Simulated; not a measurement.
**CsTlH2: from a guess to a relaxed structure**

Where does this trial cell of CsTlH2 go when cell and atoms are let free?

Computed with an electronic-structure code (DFT PBE, scalar-relativistic, plane waves, PAW, unless a step's input says otherwise).

### 1 Starting point

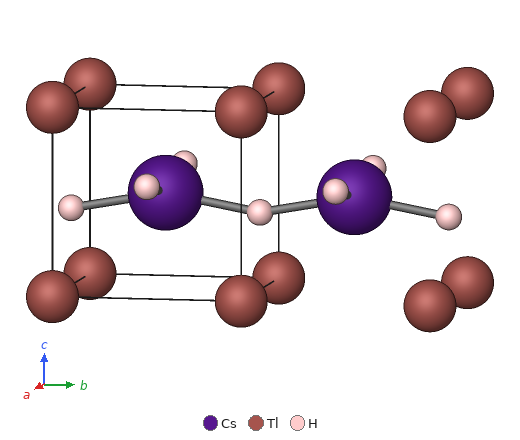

The starting structure, seen slightly off an axis (caesium purple, thallium brown, hydrogen pink). 1×2×1 cells are drawn. Atoms on the faces are drawn again on the opposite ones.

Structure file:

```cif
data_structure
_symmetry_space_group_name_H-M 'P 1'
_symmetry_Int_Tables_number 1
_cell_length_a 4.3395
_cell_length_b 4.3395
_cell_length_c 4.3010
_cell_angle_alpha 90.000
_cell_angle_beta 90.000
_cell_angle_gamma 90.000
_cell_volume 81.00
loop_
_atom_site_label
_atom_site_type_symbol
_atom_site_fract_x
_atom_site_fract_y
_atom_site_fract_z
_atom_site_occupancy
Cs1 Cs 0.50000 0.50000 0.50000 1
Tl1 Tl 0.00000 0.00000 0.00000 1
H1 H 0.00000 0.50000 0.59199 1
H2 H 0.50000 0.00000 0.40801 1
```

Recipe of the guess: MgNiH2 type (P4/mmm) distorted into a subgroup (P-4m2, No. 115). Lengths come from tabulated atomic sizes and are only a guess.

### 2 The guess as it stands, on a coarse mesh

input.yaml reads:

```yaml
crystal:
  lattice:
    - [4.33952819, 0.0, 0.0]
    - [0.0, 4.33952819, 0.0]
    - [0.0, 0.0, 4.30104879]
  atoms:
    - { symbol: Cs, position: [0.5, 0.5, 0.5] }
    - { symbol: Tl, position: [0.0, 0.0, 0.0] }
    - { symbol: H, position: [0.0, 0.5, 0.59199162] }
    - { symbol: H, position: [0.5, 0.0, 0.40800838] }
basis:
  ecutwfc: 420
kpoints:
  mp_grid: { grid: [4, 4, 4] }
hamiltonian:
  xc: pbe
scf:
  occupations: { method: gaussian, width: 0.1 }
  lower_state_search: "off"
output:
  forces: true
  stress: true
  eigenvalues: true
```

Started as:

```console
> dft run input.yaml --threads 1 --pin off --max-ram 2048MiB --backend cpu --events-out ev --progress --plain --runs-dir out
```

The log of the run, cut to the lines that bear on the results:

```text
[...]
SCF converged after 8 iterations
Free energy (F): -17143.271310 eV
[...]
E sigma→0 (E₀):  -17143.265135 eV
Entropy (-TS):   -0.012350 eV (-3.087 meV/atom)
Fermi energy:    7.677247 eV
[...]
--- Forces (eV/Å), atoms counted from 1 ---
  atom   1  Cs     0.00000000     0.00000000     0.00000000
  atom   2  Tl    -0.00000000     0.00000000     0.00000000
  atom   3  H      0.00000000     0.00000000     1.22046886
  atom   4  H      0.00000000     0.00000000    -1.22046886
[...]
--- Stress (GPa, compression-positive) ---
       15.489427       0.000000       0.000000
        0.000000      15.489427       0.000000
        0.000000       0.000000      -0.631914
  P = ⅓ Tr σ = 10.1156 GPa (101.156 kbar)
--- Band table (eV; the first three rows and the last of 18) ---
  k-point 0: bands = ["-13.9876", "-4.2751", "-4.2159", "-4.2120", "-4.1481", "-4.1481", "-0.8721", "-0.7501", "-0.7501", "0.2602", "4.5165", "6.4533", "10.5648", "10.5648", "10.6488", "10.9750"]
[...]
```

It took 4.8 s on 1 thread of Arm Neoverse N1, shared host; peak memory 0.35 GiB.

The probe gives pressure 10.1 GPa, largest force 1.22 eV/Å, gap on this mesh none (metal). A guess like this is first relaxed loosely on the coarse mesh.

### 3 Rough relaxation on the coarse mesh

Changes to input.yaml since step 2:

```diff
@@ -23 +23,6 @@
   eigenvalues: true
+relax:
+  adjacent_minimum: "off"
+  f_tol: 0.04
+  max_steps: 70
+  cell: { stress_tol: 0.4 }
```

Started as:

```console
> dft run input.yaml --threads 1 --pin off --max-ram 2048MiB --backend cpu --events-out ev --progress --plain --runs-dir out
```

The log of the run:

```text
Warning: RAYON_NUM_THREADS=1 ignored (pool sized by the plan → 1); use --threads N
Engine: dft, aarch64-unknown-linux-gnu
Pseudopotentials: kind: paw
Pseudopotential: Cs, paw, valence charge 9, recommended cutoff 420 eV (normal), Cs.paw
Pseudopotential: Tl, paw, valence charge 13, recommended cutoff 420 eV (normal), Tl.paw
Pseudopotential: H, paw, valence charge 1, recommended cutoff 420 eV (normal), H.paw
Functional definition: PBE
  parameter kappa = 0.804
  parameter beta = 0.06672455060314922
  exchange = pbe_x(kappa = kappa, mu = beta*pi^2/3)
  correlation = pbe_c(beta = beta)
Crystal: 4 atoms, lattice volume = 80.995 Å³
Basis set: ecut = 420 eV, 1567 PW (Γ), exchange–correlation on 60×60×60 points (8 copies of the dense FFT grid, shifted against one another)
Bands: 16, of which v1, the nominal top of the filled ones, is band 12 counted from 1 (11 counted from 0)
Symmetry: 8 space group operations
Space group: P-4m2 (ITA 115), of the structure as read, at distance tolerance 4.3e-5 Å
k-points: 18 of 64 (time reversal used)
Non-local potential: Cs, projectors of the file, l = 0: 3, l = 1: 2, l = 2: 2, l = 3: 2
Non-local potential: Tl, projectors of the file, l = 0: 2, l = 1: 2, l = 2: 2, l = 3: 1
Non-local potential: H, projectors of the file, l = 0: 2, l = 1: 1
PAW form: soft (Blöchl's): semilocal exchange-correlation on the pseudo side does not see the compensation charge
PAW one-centre angular grid: Cs, 194 points (default); XC on 64 Gauss nodes
PAW one-centre angular grid: Tl, 590 points (default); XC on 64 Gauss nodes
PAW one-centre angular grid: H, 110 points (default); XC on 64 Gauss nodes
Initial density: superposition of atomic densities (neutral atoms: chi_scale 0, normalization atom), corrected by the library's trained network
Initial wavefunctions: pseudopotential atomic-orbital guess
Functional: x = pbe(κ = 0.804, μ = 0.2195149727645171), c = pbe(β = 0.06672455060314922)
SCF iter   1: F=—  HF=-17143.285351 eV  |F-HF|=—  |Δ(HF+E_count)|=         —  Δρ=7.33e-3  dr2=7.17e-2  ethr=1.77e-3  ⟨swp⟩=7.5  Hψ=1613  notcnv=0
preconditioner: auto → Kerker (q_TF=auto, 2.228 Å⁻¹)  [metal: Δε(μ)=0.096 eV  Ē_g=11.289 eV  σ=0.100 eV  W_gap=0.47  n_scr=18 (ndim 8)  ℏωp=19.4 eV  f_vac=0.000  D(μ)=2.30/eV (n_scr^D=18)]
SCF iter   2: F=—  HF=-17143.274574 eV  |F-HF|=—  |Δ(HF+E_count)|=   1.08e-2  Δρ=3.47e-3  dr2=2.23e-2  ethr=2.99e-4  ⟨swp⟩=1.0  Hψ=432  notcnv=0
SCF iter   3: F=—  HF=-17143.271683 eV  |F-HF|=—  |Δ(HF+E_count)|=   2.89e-3  Δρ=1.24e-3  dr2=4.03e-3  ethr=9.31e-5  ⟨swp⟩=1.4  Hψ=311  notcnv=0
SCF iter   4: F=—  HF=-17143.271265 eV  |F-HF|=—  |Δ(HF+E_count)|=   4.17e-4  Δρ=3.60e-4  dr2=2.06e-4  ethr=1.68e-5  ⟨swp⟩=2.6  Hψ=475  notcnv=0
SCF iter   5: F=—  HF=-17143.271302 eV  |F-HF|=—  |Δ(HF+E_count)|=   3.66e-5  Δρ=1.31e-4  dr2=2.79e-5  ethr=8.60e-7  ⟨swp⟩=2.8  Hψ=504  notcnv=0
SCF iter   6: F=—  HF=-17143.271309 eV  |F-HF|=—  |Δ(HF+E_count)|=   6.85e-6  Δρ=3.64e-5  dr2=2.05e-6  ethr=1.16e-7  ⟨swp⟩=2.1  Hψ=476  notcnv=0
SCF iter   7: F=—  HF=-17143.271310 eV  |F-HF|=—  |Δ(HF+E_count)|=   1.25e-6  Δρ=1.17e-5  dr2=1.62e-7  ethr=8.53e-9  ⟨swp⟩=2.1  Hψ=437  notcnv=0
SCF iter   8: F=-17143.271310 eV  HF=-17143.271310 eV  |F-HF|=1.15e-8  |Δ(HF+E_count)|=   1.62e-7  Δρ=3.13e-6  dr2=8.49e-9  ethr=4.17e-10  ⟨swp⟩=5.4  Hψ=1322  notcnv=0
SCF 1 converged in 8 iterations: F = -17143.271310 eV  dr2 = 8.49e-9
relax step   1: F+E_penalty+E_count = -17143.27131017 eV  Δ(F+E_penalty+E_count) = +0.000e0 eV  max|allowed force component| = 1.220e0 eV/Å  Δτ_max = 0.0000 Å  P = +10.116 GPa  Ω = 80.995 Å³  (8 SCF iters, dr2 threshold 1.00e-7 eV, accepted)
Crystal: 4 atoms, lattice volume = 88.856 Å³
Basis set: ecut = 420 eV, 1743 PW (Γ), exchange–correlation on 60×60×60 points (8 copies of the dense FFT grid, shifted against one another)
Initial density: handed on by an earlier stage of this run
Initial wavefunctions: those handed on with the density
iter 1 solved again at ethr=3.33e-4 eV; its pass at ethr=3.10e-3 eV (dr2=7.98e-2 eV) is discarded
SCF iter   1: F=—  HF=-17144.338132 eV  |F-HF|=—  |Δ(HF+E_count)|=         —  Δρ=8.62e-3  dr2=8.03e-2  ethr=3.33e-4  ⟨swp⟩=1.1  Hψ=2064  notcnv=0
preconditioner: auto → Resta (q_TF=auto, 2.194 Å⁻¹)  ε∞=3.7  [insulator: Δε(μ)=0.220 eV  Ē_g=11.295 eV  σ=0.100 eV  W_gap=0.58  n_scr=18 (ndim 8)  ℏωp=18.5 eV  f_vac=0.000  D(μ)=0.53/eV (n_scr^D=0)  ε∞_Penn≈3.7]
SCF iter   2: F=—  HF=-17144.320833 eV  |F-HF|=—  |Δ(HF+E_count)|=   1.73e-2  Δρ=4.68e-3  dr2=2.49e-2  ethr=3.33e-4  ⟨swp⟩=1.0  Hψ=288  notcnv=0
SCF iter   3: F=—  HF=-17144.313761 eV  |F-HF|=—  |Δ(HF+E_count)|=   7.07e-3  Δρ=5.79e-4  dr2=4.36e-4  ethr=1.04e-4  ⟨swp⟩=2.2  Hψ=377  notcnv=0
SCF iter   4: F=—  HF=-17144.313793 eV  |F-HF|=—  |Δ(HF+E_count)|=   3.18e-5  Δρ=2.34e-4  dr2=4.92e-5  ethr=1.82e-6  ⟨swp⟩=2.6  Hψ=492  notcnv=0
SCF iter   5: F=—  HF=-17144.313843 eV  |F-HF|=—  |Δ(HF+E_count)|=   5.03e-5  Δρ=3.22e-5  dr2=1.41e-6  ethr=2.05e-7  ⟨swp⟩=2.0  Hψ=445  notcnv=0
SCF iter   6: F=-17144.313845 eV  HF=-17144.313845 eV  |F-HF|=1.22e-7  |Δ(HF+E_count)|=   1.74e-6  Δρ=8.51e-6  dr2=8.07e-8  ethr=1.67e-9  ⟨swp⟩=6.2  Hψ=1462  notcnv=0
SCF 2 converged in 6 iterations: F = -17144.313845 eV  dr2 = 8.07e-8
relax step   2: F+E_penalty+E_count = -17144.31384511 eV  Δ(F+E_penalty+E_count) = -1.043e0 eV  max|allowed force component| = 1.144e0 eV/Å  Δτ_max = 0.1568 Å  P = +6.954 GPa  Ω = 88.856 Å³  energy of the carried Pulay correction = -2.971e-3 eV  (6 SCF iters, dr2 threshold 4.00e-7 eV, accepted)
Crystal: 4 atoms, lattice volume = 95.518 Å³
Basis set: ecut = 420 eV, 1847 PW (Γ), exchange–correlation on 60×60×60 points (8 copies of the dense FFT grid, shifted against one another)
iter 1 solved again at ethr=5.67e-4 eV; its pass at ethr=3.10e-3 eV (dr2=1.36e-1 eV) is discarded
SCF iter   1: F=—  HF=-17145.074979 eV  |F-HF|=—  |Δ(HF+E_count)|=         —  Δρ=9.76e-3  dr2=1.36e-1  ethr=5.67e-4  ⟨swp⟩=1.4  Hψ=1905  notcnv=0
preconditioner: auto → Resta (q_TF=auto, 2.167 Å⁻¹)  ε∞=3.5  [insulator: Δε(μ)=0.368 eV  Ē_g=11.305 eV  σ=0.100 eV  W_gap=0.67  n_scr=18 (ndim 8)  ℏωp=17.8 eV  f_vac=0.000  D(μ)=0.49/eV (n_scr^D=0)  ε∞_Penn≈3.5]
SCF iter   2: F=—  HF=-17145.043444 eV  |F-HF|=—  |Δ(HF+E_count)|=   3.15e-2  Δρ=4.97e-3  dr2=3.48e-2  ethr=5.67e-4  ⟨swp⟩=1.0  Hψ=288  notcnv=0
SCF iter   3: F=—  HF=-17145.033426 eV  |F-HF|=—  |Δ(HF+E_count)|=   1.00e-2  Δρ=6.30e-4  dr2=8.42e-4  ethr=1.45e-4  ⟨swp⟩=2.0  Hψ=326  notcnv=0
SCF iter   4: F=—  HF=-17145.033429 eV  |F-HF|=—  |Δ(HF+E_count)|=   2.52e-6  Δρ=2.26e-4  dr2=4.28e-5  ethr=3.51e-6  ⟨swp⟩=2.0  Hψ=495  notcnv=0
SCF iter   5: F=—  HF=-17145.033495 eV  |F-HF|=—  |Δ(HF+E_count)|=   6.66e-5  Δρ=4.54e-5  dr2=3.22e-6  ethr=1.78e-7  ⟨swp⟩=2.0  Hψ=400  notcnv=0
SCF iter   6: F=-17145.033497 eV  HF=-17145.033496 eV  |F-HF|=1.19e-7  |Δ(HF+E_count)|=   1.38e-6  Δρ=1.50e-5  dr2=3.49e-7  ethr=1.67e-9  ⟨swp⟩=6.4  Hψ=1507  notcnv=0
SCF 3 converged in 6 iterations: F = -17145.033497 eV  dr2 = 3.49e-7
relax step   3: F+E_penalty+E_count = -17145.03349658 eV  Δ(F+E_penalty+E_count) = -7.197e-1 eV  max|allowed force component| = 9.243e-1 eV/Å  Δτ_max = 0.1950 Å  P = +4.105 GPa  Ω = 95.518 Å³  energy of the carried Pulay correction = -5.283e-3 eV  (6 SCF iters, dr2 threshold 4.00e-7 eV, accepted)
[... from here on, the SCF cycles and remarks between the steps are left out ...]
relax step   4: F+E_penalty+E_count = -17145.47477094 eV  Δ(F+E_penalty+E_count) = -4.413e-1 eV  max|allowed force component| = 7.151e-1 eV/Å  Δτ_max = 0.1945 Å  P = +2.274 GPa  Ω = 100.529 Å³  energy of the carried Pulay correction = -6.911e-3 eV  (6 SCF iters, dr2 threshold 4.00e-7 eV, accepted)
relax step   5: F+E_penalty+E_count = -17145.74868760 eV  Δ(F+E_penalty+E_count) = -2.739e-1 eV  max|allowed force component| = 4.880e-1 eV/Å  Δτ_max = 0.1931 Å  P = +1.123 GPa  Ω = 104.246 Å³  energy of the carried Pulay correction = -8.063e-3 eV  (6 SCF iters, dr2 threshold 4.00e-7 eV, accepted)
relax step   6: F+E_penalty+E_count = -17145.91649277 eV  Δ(F+E_penalty+E_count) = -1.678e-1 eV  max|allowed force component| = 3.062e-1 eV/Å  Δτ_max = 0.1943 Å  P = +0.177 GPa  Ω = 107.250 Å³  energy of the carried Pulay correction = -8.961e-3 eV  (7 SCF iters, dr2 threshold 4.00e-7 eV, accepted)
relax step   7: F+E_penalty+E_count = -17146.02292805 eV  Δ(F+E_penalty+E_count) = -1.064e-1 eV  max|allowed force component| = 1.690e-1 eV/Å  Δτ_max = 0.1947 Å  P = -0.490 GPa  Ω = 107.807 Å³  energy of the carried Pulay correction = -9.124e-3 eV  (6 SCF iters, dr2 threshold 4.00e-7 eV, accepted)
relax step   8: F+E_penalty+E_count = -17146.07218373 eV  Δ(F+E_penalty+E_count) = -4.926e-2 eV  max|allowed force component| = 9.740e-3 eV/Å  Δτ_max = 0.1952 Å  P = -0.413 GPa  Ω = 103.851 Å³  energy of the carried Pulay correction = -7.942e-3 eV  (6 SCF iters, dr2 threshold 4.00e-7 eV, accepted)
relax step   9: F+E_penalty+E_count = -17146.07967106 eV  Δ(F+E_penalty+E_count) = -7.487e-3 eV  max|allowed force component| = 5.412e-2 eV/Å  Δτ_max = 0.0050 Å  P = -0.043 GPa  Ω = 99.910 Å³  energy of the carried Pulay correction = -6.715e-3 eV  (5 SCF iters, dr2 threshold 4.00e-7 eV, accepted)
relax step  10: F+E_penalty+E_count = -17146.09506654 eV  Δ(F+E_penalty+E_count) = -1.540e-2 eV  max|allowed force component| = 1.022e-1 eV/Å  Δτ_max = 0.0766 Å  P = +0.115 GPa  Ω = 95.735 Å³  energy of the carried Pulay correction = -5.355e-3 eV  (7 SCF iters, dr2 threshold 1.83e-7 eV, accepted)
relax step  11: F+E_penalty+E_count = -17146.11788020 eV  Δ(F+E_penalty+E_count) = -2.281e-2 eV  max|allowed force component| = 9.074e-2 eV/Å  Δτ_max = 0.1164 Å  P = +0.591 GPa  Ω = 90.356 Å³  energy of the carried Pulay correction = -3.507e-3 eV  (6 SCF iters, dr2 threshold 4.00e-7 eV, accepted)
relax step  12: F+E_penalty+E_count = -17146.14043122 eV  Δ(F+E_penalty+E_count) = -2.255e-2 eV  max|allowed force component| = 2.001e-2 eV/Å  Δτ_max = 0.1913 Å  P = +1.172 GPa  Ω = 86.227 Å³  energy of the carried Pulay correction = -2.008e-3 eV  (7 SCF iters, dr2 threshold 4.00e-7 eV, accepted)
relax step  13: F+E_penalty+E_count = -17146.15918927 eV  Δ(F+E_penalty+E_count) = -1.876e-2 eV  max|allowed force component| = 7.771e-3 eV/Å  Δτ_max = 0.0275 Å  P = -0.202 GPa  Ω = 90.827 Å³  energy of the carried Pulay correction = -3.673e-3 eV  (6 SCF iters, dr2 threshold 4.00e-7 eV, accepted)
relax step  14: F+E_penalty+E_count = -17146.16217479 eV  Δ(F+E_penalty+E_count) = -2.986e-3 eV  max|allowed force component| = 8.084e-3 eV/Å  Δτ_max = 0.0020 Å  P = -0.041 GPa  Ω = 90.619 Å³  energy of the carried Pulay correction = -3.600e-3 eV  (7 SCF iters, accepted)
Basis set: ecut = 420 eV, 1785 PW (Γ), exchange–correlation on 72×72×54 points (8 copies of the dense FFT grid, shifted against one another)
Initial wavefunctions: pseudopotential atomic-orbital guess (no wavefunctions were taken with the density)
iter 1 solved again at ethr=6.21e-7 eV; its pass at ethr=3.10e-3 eV (dr2=1.49e-4 eV) is discarded
SCF iter   1: F=—  HF=-17146.167634 eV  |F-HF|=—  |Δ(HF+E_count)|=         —  Δρ=4.26e-4  dr2=1.42e-5  ethr=6.21e-7  ⟨swp⟩=3.3  Hψ=2360  notcnv=0
preconditioner: auto → Kerker (q_TF=auto, 2.186 Å⁻¹)  [metal: Δε(μ)=0.097 eV  Ē_g=11.764 eV  σ=0.100 eV  W_gap=0.43  n_scr=18 (ndim 8)  ℏωp=18.3 eV  f_vac=0.000  D(μ)=1.88/eV (n_scr^D=10)]
SCF iter   2: F=—  HF=-17146.168319 eV  |F-HF|=—  |Δ(HF+E_count)|=   6.84e-4  Δρ=2.22e-4  dr2=3.68e-6  ethr=5.91e-8  ⟨swp⟩=2.1  Hψ=380  notcnv=0
SCF iter   3: F=—  HF=-17146.168568 eV  |F-HF|=—  |Δ(HF+E_count)|=   2.50e-4  Δρ=7.56e-6  dr2=1.15e-8  ethr=1.53e-8  ⟨swp⟩=2.0  Hψ=443  notcnv=0
SCF iter   4: F=—  HF=-17146.168564 eV  |F-HF|=—  |Δ(HF+E_count)|=   4.05e-6  Δρ=7.81e-7  dr2=4.47e-10  ethr=1.07e-11  ⟨swp⟩=5.9  Hψ=1338  notcnv=0
SCF iter   5: F=-17146.168564 eV  HF=-17146.168564 eV  |F-HF|=6.18e-11  |Δ(HF+E_count)|=  9.90e-10  Δρ=2.30e-7  dr2=6.58e-11  ethr=1.86e-12  ⟨swp⟩=2.0  Hψ=920  notcnv=0
SCF 15 converged in 5 iterations: F = -17146.168564 eV  dr2 = 6.58e-11
relax step  15: F+E_penalty+E_count = -17146.16856432 eV  Δ(F+E_penalty+E_count) = -6.390e-3 eV  max|allowed force component| = 8.076e-3 eV/Å  Δτ_max = 0.0000 Å  P = +0.011 GPa  Ω = 90.619 Å³  stress off target by 6.11e-2 GPa  SCF on the basis re-selected at this cell (its energy is not comparable with the rows above)  (5 SCF iters)
basis re-selected at this cell: Δ(F+E_penalty+E_count) = -6.390e-3 eV, ΔP = +0.052 GPa vs the last step (what re-selecting the basis moved, of the pressure what is left beyond the Pulay correction that the steps carried, after the strain that the cell walked since its last selection, with what the two solves' SCF thresholds leave and, on support functions, any second-order correction that the steps lacked; it is no measure of the basis error at this ecutwfc). The dense FFT grid was sized anew with the basis: this SCF ran on 36×36×27 points, the steps before it on 30×30×30, so part of this shift can come from that change (see relax.cell in the input reference). This SCF's stress stands 6.11e-2 GPa from its target on what of the cell is left free (relax.cell.stress_tol is 4.00e-1 GPa) and its largest allowed force component is 8.08e-3 eV/Å (relax.f_tol is 4.00e-2 eV/Å): within both
SCF converged after 5 iterations
Free energy (F): -17146.168564 eV
Harris-Foulkes:  -17146.168564 eV  (|F-HF|=6.18e-11)
Internal energy: -17146.159160 eV  (E = F + TS)
E sigma→0 (E₀):  -17146.163862 eV
Entropy (-TS):   -0.009405 eV (-2.351 meV/atom)
Fermi energy:    6.314565 eV
--- Per-component energies (eV) ---
  E_band       = -78.218086
  E_kinetic    = 502.037796
  E_local      = -1346.604993  (includes V_loc(G=0)·N_el)
  E_nonlocal   = 349.941277
  E_hartree    = 501.437688
  E_xc         = -422.174750
  E_vxc        = -290.809116  (∫ρ·V_xc dr)
  E_paw        = -15232.463926  (= ΣΔE_a)
  E_vpaw       = -295.656413  (= ΣTr[D̂ρ^β])
  E_aug_tail   = -0.002028  (compensation charges beyond the density's cutoff)
  E_ewald      = -1498.330224
  E_smearing   = -0.009405  (= −TS)
  E_closure    = 0.000000  (closes the sum)
  Σ components = -17146.168564   (vs F -17146.168564, Δ=0.00e0)
--- Forces (eV/Å), atoms counted from 1 ---
  atom   1  Cs     0.00000000     0.00000000    -0.00000000
  atom   2  Tl    -0.00000000    -0.00000000     0.00000000
  atom   3  H     -0.00000000    -0.00000000     0.00807641
  atom   4  H      0.00000000     0.00000000    -0.00807641
  max |Σ_I F_I| component: 4.78e-18 eV/Å
--- Stress (GPa, compression-positive) ---
        0.046690      -0.000000      -0.000000
       -0.000000       0.046690       0.000000
       -0.000000      -0.000000      -0.061144
  P = ⅓ Tr σ = 0.0107 GPa (0.107 kbar)
--- Band table (eV; the first three rows and the last of 18) ---
  k-point 0: bands = ["-15.6662", "-5.0474", "-4.9917", "-4.8815", "-4.8815", "-4.8759", "-2.4748", "-2.4748", "-1.9830", "-1.0808", "4.4445", "6.7666", "8.4201", "8.4201", "9.9994", "10.7986"]
  k-point 1: bands = ["-15.6051", "-4.9843", "-4.9795", "-4.9225", "-4.9225", "-4.8717", "-2.8675", "-2.3627", "-2.3627", "-0.2966", "4.7324", "6.8853", "7.7416", "8.2337", "8.2337", "10.8123"]
  k-point 2: bands = ["-15.5421", "-4.9770", "-4.9620", "-4.9620", "-4.9287", "-4.8676", "-3.4347", "-2.2472", "-2.2472", "0.4485", "5.0960", "5.2380", "7.8909", "7.8909", "8.0155", "9.5424"]
  k-point 17: bands = ["-15.5169", "-4.9939", "-4.9939", "-4.9410", "-4.8390", "-4.8277", "-3.0217", "-2.4404", "-2.4404", "1.3846", "2.6927", "2.6927", "5.8270", "11.8932", "11.8932", "13.1076"]
--- Relaxed structure (14 steps of the walk, 14 accepted, 1 SCFs on fresh bases) ---
  F+E_penalty+E_count = -17146.16856432 eV   max|allowed force component| = 8.076e-3 eV/Å   (the final SCF, on the basis selected at the relaxed cell)
  cell:  # Å, volume = 90.6192 Å³
    - [4.801916151477707, -7.72662542051814e-34, -9.658281775647675e-34]
    - [-3.86331271025907e-34, 4.801916151477707, 0.0]
    - [-9.572640002743819e-34, 0.0, 3.929985756053008]
  atoms:
    - { symbol: Cs, position: [0.5, 0.5, 0.5000000000000001] }
    - { symbol: Tl, position: [-1.4600251995100101e-33, -6.591461202391764e-83, -8.066513823372868e-19] }
    - { symbol: H, position: [-2.4585997415205965e-33, 0.5, 0.9961664562929805] }
    - { symbol: H, position: [0.5, 2.1382117680737565e-50, 0.0038335437070200467] }
```

It took 78 s on 1 thread of Arm Neoverse N1, shared host; peak memory 0.39 GiB.

The steps of the relaxation:

```csv
step,energy from step 1 (eV/cell),largest force component (eV/Å),pressure (GPa),volume (Å³)
1,0.0000,1.2205,10.12,81.00
2,-1.0425,1.1438,6.95,88.86
3,-1.7622,0.9243,4.11,95.52
4,-2.2035,0.7151,2.27,100.53
5,-2.4774,0.4880,1.12,104.25
6,-2.6452,0.3062,0.18,107.25
7,-2.7516,0.1690,-0.49,107.81
8,-2.8009,0.0097,-0.41,103.85
9,-2.8084,0.0541,-0.04,99.91
10,-2.8238,0.1022,0.12,95.73
11,-2.8466,0.0907,0.59,90.36
12,-2.8691,0.0200,1.17,86.23
13,-2.8879,0.0078,-0.20,90.83
14,-2.8909,0.0081,-0.04,90.62
15,-2.8973,0.0081,0.01,90.62
```

Step 1 is the start. Step 15 repeats the geometry before it on a plane-wave basis chosen anew for that cell, so its energy need not be comparable with the rows above.

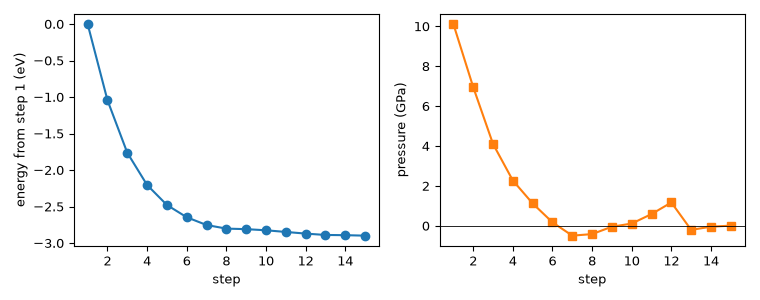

Energy and pressure along the relaxation.

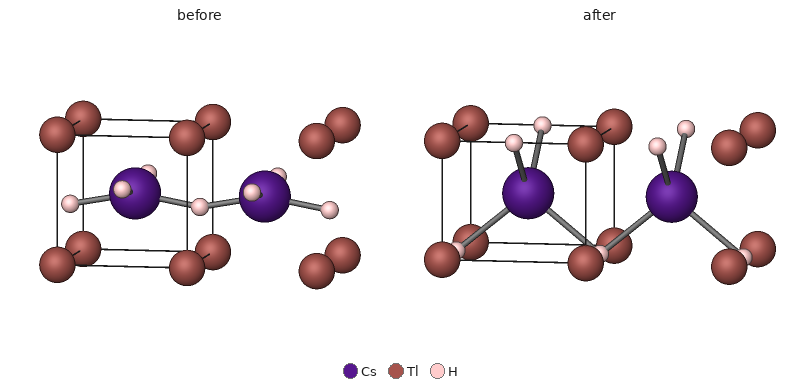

The structure before (left) and after (right) the relaxation, drawn at the same scale.

|  | before | after | change |
| --- | --- | --- | --- |
| a (Å) | 4.340 | 4.802 | +10.7 % |
| b (Å) | 4.340 | 4.802 | +10.7 % |
| c (Å) | 4.301 | 3.930 | -8.6 % |
| volume (Å³/atom) | 20.25 | 22.65 | +11.9 % |
| shortest distance (Å) | 2.206 | 2.401 | +8.9 % |
| space group (0.01 Å) | P-4m2 | P-4m2 | same |

The run keeps the 8 symmetry operations of the start, so it could not have lowered the symmetry.

(Part 1 of 2 ends here.)
